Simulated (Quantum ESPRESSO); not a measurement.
# How cutoff, mesh and threshold together moves the magnetism of GdB2

Two starts of GdB2 are run at each rung of cutoff, mesh and threshold together.

Main program and level: Quantum ESPRESSO 7.5; PBE; plane waves with SSSP 1.3 efficiency PBE potentials, no spin-orbit coupling (settings of the first rung).

## Step 1: The starting structure

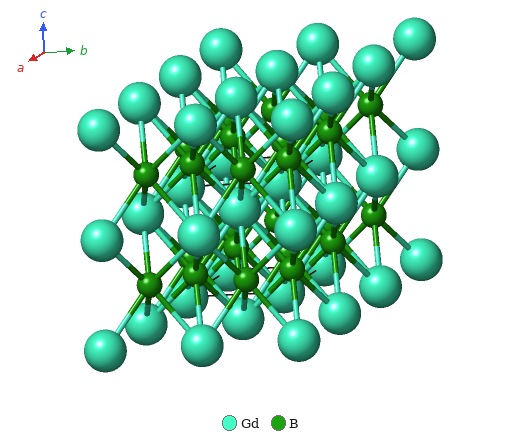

The cell as given, slightly off an axis (gadolinium teal, boron green). 3×2×2 cells are drawn. Some periodic images of atoms are drawn too.

Structure file:

```cif
data_structure
_symmetry_space_group_name_H-M 'P6/mmm'
_symmetry_Int_Tables_number 191
_cell_length_a 3.3150
_cell_length_b 3.3150
_cell_length_c 3.9360
_cell_angle_alpha 90.000
_cell_angle_beta 90.000
_cell_angle_gamma 120.000
_cell_volume 37.46
loop_
_atom_site_label
_atom_site_type_symbol
_atom_site_symmetry_multiplicity
_atom_site_Wyckoff_symbol
_atom_site_fract_x
_atom_site_fract_y
_atom_site_fract_z
_atom_site_occupancy
Gd1 Gd 1 a 0.00000 0.00000 0.00000 1
B1 B 2 d 0.33333 0.66667 0.50000 1
```

The cell comes from the Crystallography Open Database.

## Step 2: Rung 1, start ferro +

Contents of pw.in:

```
&CONTROL
  calculation = 'scf'
  prefix = 'pwscf'
  outdir = './tmp'
  pseudo_dir = './pseudo'
  disk_io = 'nowf'
  tprnfor = .true.
  tstress = .true.
/
&SYSTEM
  ibrav = 0
  nat = 3
  ntyp = 2
  ecutwfc = 28
  ecutrho = 220
  nbnd = 23
  occupations = 'smearing'
  smearing = 'fd'
  degauss = 0.00367493
  nspin = 2
  starting_magnetization(1) = 0.3889
  starting_magnetization(2) = 0
/
&ELECTRONS
  conv_thr = 3d-06
  electron_maxstep = 150
  mixing_beta = 0.3
/
ATOMIC_SPECIES
Gd    157.2500 Gd.paw.z_18.atompaw.wentzcovitch.v1.2.upf
B      10.8100 b_pbe_v1.4.uspp.F.UPF
CELL_PARAMETERS angstrom
   3.3150000000    0.0000000000    0.0000000000
  -1.6575000000    2.8708742135    0.0000000000
   0.0000000000    0.0000000000    3.9360000000
ATOMIC_POSITIONS crystal
Gd      0.0000000000    0.0000000000    0.0000000000
B       0.3333333333    0.6666666667    0.5000000000
B       0.6666666667    0.3333333333    0.5000000000
K_POINTS automatic
4 4 4 0 0 0
```

Started as:

```bash
$ OMP_NUM_THREADS=1 mpirun -n 2 pw.x -nk 2 -in pw.in > pw.out
```

Output:

```text
Program PWSCF v.7.5 starts

     file Gd.paw.z_18.atompaw.wentzcovitch.v1.2.upf: wavefunction(s)  6S 0P 5D 0D 4F 0F renormalized
     Message from routine setup:
     using ibrav=0 with symmetry is DISCOURAGED, use correct ibrav instead

     K-points division:     npool     =       2
     Subspace diagonalization in iterative solution of the eigenvalue problem:

     bravais-lattice index     =            0
     lattice parameter (alat)  =       6.2644  a.u.
     unit-cell volume          =     252.7839 (a.u.)^3
     number of atoms/cell      =            3
     number of atomic types    =            2
     number of electrons       =        24.00
     number of Kohn-Sham states=           23
     kinetic-energy cutoff     =      28.0000  Ry
     charge density cutoff     =     220.0000  Ry
     scf convergence threshold =      3.0E-06
     mixing beta               =       0.3000
     number of iterations used =            8  plain     mixing
     Exchange-correlation=  SLA  PW   PBX  PBC
                           (   1   4   3   4   0   0   0)

     celldm(1)=   6.264442  celldm(2)=   0.000000  celldm(3)=   0.000000
     celldm(4)=   0.000000  celldm(5)=   0.000000  celldm(6)=   0.000000

     crystal axes: (cart. coord. in units of alat)
               a(1) = (   1.000000   0.000000   0.000000 )
               a(2) = (  -0.500000   0.866025   0.000000 )
               a(3) = (   0.000000   0.000000   1.187330 )

     reciprocal axes: (cart. coord. in units 2 pi/alat)
               b(1) = (  1.000000  0.577350 -0.000000 )
               b(2) = (  0.000000  1.154701  0.000000 )
               b(3) = (  0.000000 -0.000000  0.842226 )

     PseudoPot. # 1 for Gd read from file:
     Gd.paw.z_18.atompaw.wentzcovitch.v1.2.upf
     Pseudo is Projector augmented-wave + core cor, Zval = 18.0

     PseudoPot. # 2 for B  read from file:
     b_pbe_v1.4.uspp.F.UPF
     Pseudo is Ultrasoft + core correction, Zval =  3.0

     atomic species   valence    mass     pseudopotential
     Gd               18.00   157.25000     Gd( 1.00)
     B                 3.00    10.81000     B ( 1.00)

     Starting magnetic structure
     atomic species   magnetization
     Gd              0.389
     B               0.000

     24 Sym. Ops., with inversion, found

   Cartesian axes

     site n.     atom                  positions (alat units)
         1        Gd     tau(   1) = (   0.0000000   0.0000000   0.0000000  )
         2        B      tau(   2) = (  -0.0000000   0.5773503   0.5936652  )
         3        B      tau(   3) = (   0.5000000   0.2886751   0.5936652  )

     number of k points=    12  Fermi-Dirac smearing, width (Ry)=  0.0037
                       cart. coord. in units 2pi/alat
        k(    1) = (   0.0000000   0.0000000   0.0000000), wk =   0.0156250
        k(    2) = (   0.0000000   0.0000000   0.2105564), wk =   0.0312500
        k(    3) = (   0.0000000   0.0000000  -0.4211128), wk =   0.0156250
        k(    4) = (   0.0000000   0.2886751   0.0000000), wk =   0.0937500
        k(    5) = (   0.0000000   0.2886751   0.2105564), wk =   0.1875000
        [... 7 further k-points ...]

     Dense  grid:    13865 G-vectors     FFT dimensions: (  30,  30,  36)

     Smooth grid:     5089 G-vectors     FFT dimensions: (  24,  24,  25)

     Generating pointlists ...
     new r_m :   0.3416 (alat units)  2.1399 (a.u.) for type    1
     new r_m :   0.2382 (alat units)  1.4919 (a.u.) for type    2

     Initial potential from superposition of free atoms

     starting charge      23.9943, renormalised to      24.0000
     Starting wfcs are   40 randomized atomic wfcs
     Checking if some PAW data can be deallocated...

     Self-consistent Calculation

     iteration #  1     ecut=    28.00 Ry     beta= 0.30
     Davidson diagonalization with overlap
     ethr =  1.00E-02,  avg # of iterations =  2.7

     total energy              =    -696.71716181 Ry
     estimated scf accuracy    <       0.41743691 Ry

     total magnetization       =     7.47 Bohr mag/cell
     absolute magnetization    =     7.51 Bohr mag/cell

     iteration #  2     ecut=    28.00 Ry     beta= 0.30
     Davidson diagonalization with overlap
     ethr =  1.74E-03,  avg # of iterations =  1.6

     total energy              =    -696.76789222 Ry
     estimated scf accuracy    <       0.15888631 Ry

     total magnetization       =     7.17 Bohr mag/cell
     absolute magnetization    =     7.19 Bohr mag/cell

     [... further iterations left out ...]

     iteration #  9     ecut=    28.00 Ry     beta= 0.30
     Davidson diagonalization with overlap
     ethr =  2.48E-07,  avg # of iterations =  2.0

     total energy              =    -696.87803385 Ry
     estimated scf accuracy    <       0.00001733 Ry

     total magnetization       =     7.15 Bohr mag/cell
     absolute magnetization    =     7.24 Bohr mag/cell

     iteration # 10     ecut=    28.00 Ry     beta= 0.30
     Davidson diagonalization with overlap
     ethr =  7.22E-08,  avg # of iterations =  1.8

     Magnetic moment per site  (integrated on atomic sphere of radius R)
     atom   1 (R=0.342)  charge= 15.1858  magn=  6.9562
     atom   2 (R=0.238)  charge=  1.5395  magn= -0.0163
     atom   3 (R=0.238)  charge=  1.5395  magn= -0.0163

     End of self-consistent calculation

     [... lines left out ...]
     the Fermi energy is    14.1671 ev

!    total energy              =    -696.87803964 Ry
     estimated scf accuracy    <       0.00000090 Ry
     smearing contrib. (-TS)   =      -0.00066047 Ry
     internal energy E=F+TS    =    -696.87737917 Ry

     The total energy is F=E-TS. E is the sum of the following terms:
     one-electron contribution =     -82.10585328 Ry
     hartree contribution      =      59.73942374 Ry
     xc contribution           =     -29.60267561 Ry
     ewald contribution        =    -179.25789394 Ry
     one-center paw contrib.   =    -465.65038009 Ry

     total magnetization       =     7.15 Bohr mag/cell
     absolute magnetization    =     7.24 Bohr mag/cell

     convergence has been achieved in  10 iterations

     Forces acting on atoms (cartesian axes, Ry/au):

     atom    1 type  1   force =     0.00000000    0.00000000    0.00000000
     atom    2 type  2   force =     0.00000000    0.00000000    0.00000000
     atom    3 type  2   force =    -0.00000000   -0.00000000   -0.00000000

     Total force =     0.000000     Total SCF correction =     0.000000

     Computing stress (Cartesian axis) and pressure

          total   stress  (Ry/bohr**3)                   (kbar)     P=      -57.70
  -0.00039252   0.00000000   0.00000000          -57.74        0.00        0.00
   0.00000000  -0.00039252   0.00000000            0.00      -57.74        0.00
   0.00000000   0.00000000  -0.00039161            0.00        0.00      -57.61

=------------------------------------------------------------------------------=
   JOB DONE.
=------------------------------------------------------------------------------=
```

Wall time 21 s (2 MPI ranks of Arm Neoverse V1, shared host); peak memory 0.25 GiB; 42 s of CPU time.

Spin moment in the atom's sphere by atom:

| atom | spin moment in the atom's sphere (μB) |
| --- | --- |
| Gd1 | 6.96 |
| B2 | -0.02 |
| B3 | -0.02 |

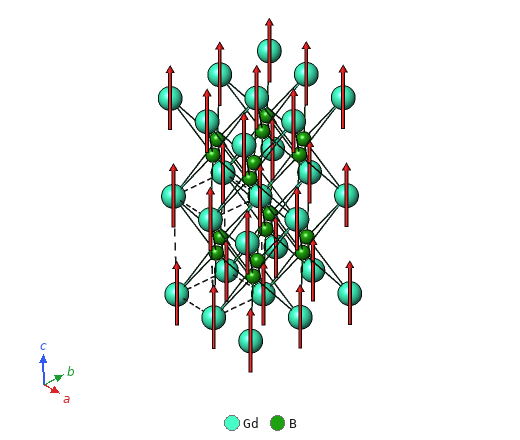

Spin moment in the atom's sphere as arrows, the longest 6.96 μB. Up and down stand for the sign. Arrows give size and sign along the axis of quantisation, drawn up and down the page. 2×2×2 cells are drawn. Some periodic images of atoms are drawn too.

This step gave:

```
magnetization : 7.153 μB
final state   : ferromagnetic
```

## Step 3: Rung 1, start antiferro q=(0,0,1/2) +-

The wavevector q is in fractions of the reciprocal vectors of the crystal's primitive cell, as the cells of these inputs are built from it; moments change sign between cells as cos(2π q·R).

Contents of pw.in:

```
&CONTROL
  calculation = 'scf'
  prefix = 'pwscf'
  outdir = './tmp'
  pseudo_dir = './pseudo'
  disk_io = 'nowf'
  tprnfor = .true.
  tstress = .true.
/
&SYSTEM
  ibrav = 0
  nat = 6
  ntyp = 3
  ecutwfc = 28
  ecutrho = 220
  nbnd = 34
  occupations = 'smearing'
  smearing = 'fd'
  degauss = 0.00367493
  nspin = 2
  starting_magnetization(1) = 0.3889
  starting_magnetization(2) = -0.3889
  starting_magnetization(3) = 0
/
&ELECTRONS
  conv_thr = 6d-06
  electron_maxstep = 150
  mixing_beta = 0.3
/
ATOMIC_SPECIES
Gd1   157.2500 Gd.paw.z_18.atompaw.wentzcovitch.v1.2.upf
Gd2   157.2500 Gd.paw.z_18.atompaw.wentzcovitch.v1.2.upf
B      10.8100 b_pbe_v1.4.uspp.F.UPF
CELL_PARAMETERS angstrom
   3.3150000000    0.0000000000    0.0000000000
  -1.6575000000    2.8708742135    0.0000000000
   0.0000000000    0.0000000000    7.8720000000
ATOMIC_POSITIONS crystal
Gd1     0.0000000000    0.0000000000    0.0000000000
Gd2     0.0000000000    0.0000000000    0.5000000000
B       0.3333333333    0.6666666667    0.2500000000
B       0.3333333333    0.6666666667    0.7500000000
B       0.6666666667    0.3333333333    0.2500000000
B       0.6666666667    0.3333333333    0.7500000000
K_POINTS automatic
4 4 2 0 0 0
```

Output:

```text
     [... lines left out ...]
Program PWSCF v.7.5 starts
     [... lines left out ...]
     number of atoms/cell      =            6
     [... lines left out ...]
     number of electrons       =        48.00
     number of Kohn-Sham states=           34
     kinetic-energy cutoff     =      28.0000  Ry
     charge density cutoff     =     220.0000  Ry
     scf convergence threshold =      6.0E-06
     [... lines left out ...]
     24 Sym. Ops., with inversion, found
     [... lines left out ...]
     number of k points=     8  Fermi-Dirac smearing, width (Ry)=  0.0037
     [... lines left out ...]
     iteration # 13     ecut=    28.00 Ry     beta= 0.30
     [... lines left out ...]
     Magnetic moment per site  (integrated on atomic sphere of radius R)
     atom   1 (R=0.342)  charge= 15.1865  magn=  6.9448
     atom   2 (R=0.342)  charge= 15.1875  magn= -6.9517
     atom   3 (R=0.238)  charge=  1.5391  magn= -0.0003
     atom   4 (R=0.238)  charge=  1.5391  magn= -0.0003
     atom   5 (R=0.238)  charge=  1.5391  magn= -0.0003
     atom   6 (R=0.238)  charge=  1.5391  magn= -0.0003
     [... lines left out ...]
     the Fermi energy is    14.2160 ev
!    total energy              =   -1393.75222702 Ry
     estimated scf accuracy    <       0.00000065 Ry
     smearing contrib. (-TS)   =      -0.00302992 Ry
     [... lines left out ...]
     total magnetization       =    -0.02 Bohr mag/cell
     absolute magnetization    =    14.37 Bohr mag/cell
     convergence has been achieved in  13 iterations
     [... lines left out ...]
     Total force =     0.000255     Total SCF correction =     0.000289
     [... lines left out ...]
          total   stress  (Ry/bohr**3)                   (kbar)     P=      -23.64
     [... lines left out ...]
```

Wall time 62 s (2 MPI ranks); peak memory 0.42 GiB.

Spin moment in the atom's sphere by atom:

| atom | spin moment in the atom's sphere (μB) |
| --- | --- |
| Gd1 | 6.94 |
| Gd2 | -6.95 |
| B3 | 0.00 |
| B4 | 0.00 |
| B5 | 0.00 |
| B6 | 0.00 |

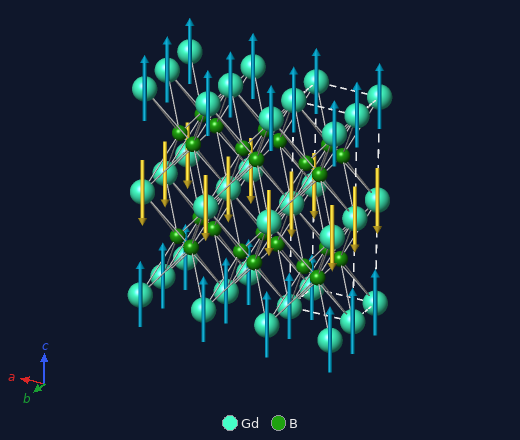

Spin moment in the atom's sphere as arrows, the longest 6.95 μB. Up and down stand for the sign. Arrows give size and sign along the axis of quantisation, drawn up and down the page. The two directions have two colours. 3×2×1 cells are drawn. Some periodic images of atoms are drawn too.

Read from the output:

```
magnetization : -0.022 μB
final state   : antiferromagnetic
```

## Step 4: Rung 2, start ferro +

Contents of pw.in:

```
&CONTROL
  calculation = 'scf'
  prefix = 'pwscf'
  outdir = './tmp'
  pseudo_dir = './pseudo'
  disk_io = 'nowf'
  tprnfor = .true.
  tstress = .true.
/
&SYSTEM
  ibrav = 0
  nat = 3
  ntyp = 2
  ecutwfc = 38
  ecutrho = 300
  nbnd = 23
  occupations = 'smearing'
  smearing = 'fd'
  degauss = 0.00367493
  nspin = 2
  starting_magnetization(1) = 0.3889
  starting_magnetization(2) = 0
/
&ELECTRONS
  conv_thr = 3d-07
  electron_maxstep = 150
  mixing_beta = 0.3
/
ATOMIC_SPECIES
Gd    157.2500 Gd.paw.z_18.atompaw.wentzcovitch.v1.2.upf
B      10.8100 b_pbe_v1.4.uspp.F.UPF
CELL_PARAMETERS angstrom
   3.3150000000    0.0000000000    0.0000000000
  -1.6575000000    2.8708742135    0.0000000000
   0.0000000000    0.0000000000    3.9360000000
ATOMIC_POSITIONS crystal
Gd      0.0000000000    0.0000000000    0.0000000000
B       0.3333333333    0.6666666667    0.5000000000
B       0.6666666667    0.3333333333    0.5000000000
K_POINTS automatic
6 6 6 0 0 0
```

Output:

```text
     [... lines left out ...]
Program PWSCF v.7.5 starts
     [... lines left out ...]
     number of atoms/cell      =            3
     [... lines left out ...]
     number of electrons       =        24.00
     number of Kohn-Sham states=           23
     kinetic-energy cutoff     =      38.0000  Ry
     charge density cutoff     =     300.0000  Ry
     scf convergence threshold =      3.0E-07
     [... lines left out ...]
     24 Sym. Ops., with inversion, found
     [... lines left out ...]
     number of k points=    28  Fermi-Dirac smearing, width (Ry)=  0.0037
     [... lines left out ...]
     iteration # 10     ecut=    38.00 Ry     beta= 0.30
     [... lines left out ...]
     Magnetic moment per site  (integrated on atomic sphere of radius R)
     atom   1 (R=0.342)  charge= 15.1874  magn=  6.9802
     atom   2 (R=0.238)  charge=  1.5384  magn= -0.0125
     atom   3 (R=0.238)  charge=  1.5384  magn= -0.0125
     [... lines left out ...]
     the Fermi energy is    14.1028 ev
!    total energy              =    -696.89135347 Ry
     estimated scf accuracy    <       0.00000010 Ry
     smearing contrib. (-TS)   =      -0.00087400 Ry
     [... lines left out ...]
     total magnetization       =     7.23 Bohr mag/cell
     absolute magnetization    =     7.30 Bohr mag/cell
     convergence has been achieved in  10 iterations
     [... lines left out ...]
     Total force =     0.000000     Total SCF correction =     0.000000
     [... lines left out ...]
          total   stress  (Ry/bohr**3)                   (kbar)     P=       -8.59
     [... lines left out ...]
```

Run time: 29 s. Hardware: 2 MPI ranks; peak memory 0.35 GiB; 59 s of CPU time.

Numbers from this step:

```yaml
magnetization: 7.228 μB
final_state: ferromagnetic
largest_moment: 6.980 μB
```

## Step 5: Rung 2, start antiferro q=(0,0,1/2) +-

Contents of pw.in:

```
&CONTROL
  calculation = 'scf'
  prefix = 'pwscf'
  outdir = './tmp'
  pseudo_dir = './pseudo'
  disk_io = 'nowf'
  tprnfor = .true.
  tstress = .true.
/
&SYSTEM
  ibrav = 0
  nat = 6
  ntyp = 3
  ecutwfc = 38
  ecutrho = 300
  nbnd = 34
  occupations = 'smearing'
  smearing = 'fd'
  degauss = 0.00367493
  nspin = 2
  starting_magnetization(1) = 0.3889
  starting_magnetization(2) = -0.3889
  starting_magnetization(3) = 0
/
&ELECTRONS
  conv_thr = 6d-07
  electron_maxstep = 150
  mixing_beta = 0.3
/
ATOMIC_SPECIES
Gd1   157.2500 Gd.paw.z_18.atompaw.wentzcovitch.v1.2.upf
Gd2   157.2500 Gd.paw.z_18.atompaw.wentzcovitch.v1.2.upf
B      10.8100 b_pbe_v1.4.uspp.F.UPF
CELL_PARAMETERS angstrom
   3.3150000000    0.0000000000    0.0000000000
  -1.6575000000    2.8708742135    0.0000000000
   0.0000000000    0.0000000000    7.8720000000
ATOMIC_POSITIONS crystal
Gd1     0.0000000000    0.0000000000    0.0000000000
Gd2     0.0000000000    0.0000000000    0.5000000000
B       0.3333333333    0.6666666667    0.2500000000
B       0.3333333333    0.6666666667    0.7500000000
B       0.6666666667    0.3333333333    0.2500000000
B       0.6666666667    0.3333333333    0.7500000000
K_POINTS automatic
6 6 3 0 0 0
```

Output:

```text
     [... lines left out ...]
Program PWSCF v.7.5 starts
     [... lines left out ...]
     number of atoms/cell      =            6
     [... lines left out ...]
     number of electrons       =        48.00
     number of Kohn-Sham states=           34
     kinetic-energy cutoff     =      38.0000  Ry
     charge density cutoff     =     300.0000  Ry
     scf convergence threshold =      6.0E-07
     [... lines left out ...]
     24 Sym. Ops., with inversion, found
     [... lines left out ...]
     number of k points=    14  Fermi-Dirac smearing, width (Ry)=  0.0037
     [... lines left out ...]
     iteration # 14     ecut=    38.00 Ry     beta= 0.30
     [... lines left out ...]
     Magnetic moment per site  (integrated on atomic sphere of radius R)
     atom   1 (R=0.342)  charge= 15.1872  magn=  6.9433
     atom   2 (R=0.342)  charge= 15.1869  magn= -6.9401
     atom   3 (R=0.238)  charge=  1.5371  magn=  0.0001
     atom   4 (R=0.238)  charge=  1.5371  magn=  0.0001
     atom   5 (R=0.238)  charge=  1.5371  magn=  0.0001
     atom   6 (R=0.238)  charge=  1.5371  magn=  0.0001
     [... lines left out ...]
     the Fermi energy is    14.0631 ev
!    total energy              =   -1393.77995619 Ry
     estimated scf accuracy    <       0.00000015 Ry
     smearing contrib. (-TS)   =      -0.00261122 Ry
     [... lines left out ...]
     total magnetization       =     0.01 Bohr mag/cell
     absolute magnetization    =    14.34 Bohr mag/cell
     convergence has been achieved in  14 iterations
     [... lines left out ...]
     Total force =     0.000063     Total SCF correction =     0.000417
     [... lines left out ...]
          total   stress  (Ry/bohr**3)                   (kbar)     P=      -14.74
     [... lines left out ...]
```

Run time: 87 s. Hardware: 2 MPI ranks; peak memory 0.61 GiB; 2.9 min of CPU time.

This step gave:

| Item | Value |
| --- | --- |
| magnetization | 0.01 μB |
| final state | antiferromagnetic |
| largest moment | 6.943 μB |

[end of part 1 of 2]

[Logs and program files are shortened in this print: banners, set-up blocks, solver, clock and traceback lines can be left out without a mark of their own.]

[Logs are printed without paths, hosts, clocks, repeated set-up lines and the standing remarks that a program may print on its own settings, such as how far it seeks lower states.]

[Hosts, paths, dates, database ids (printed as entryN), source tags and the programs' standing remarks are cut or masked in the printed files.]

[Where a cell is said to come from a database of computed structures, the database is the Materials Project.]
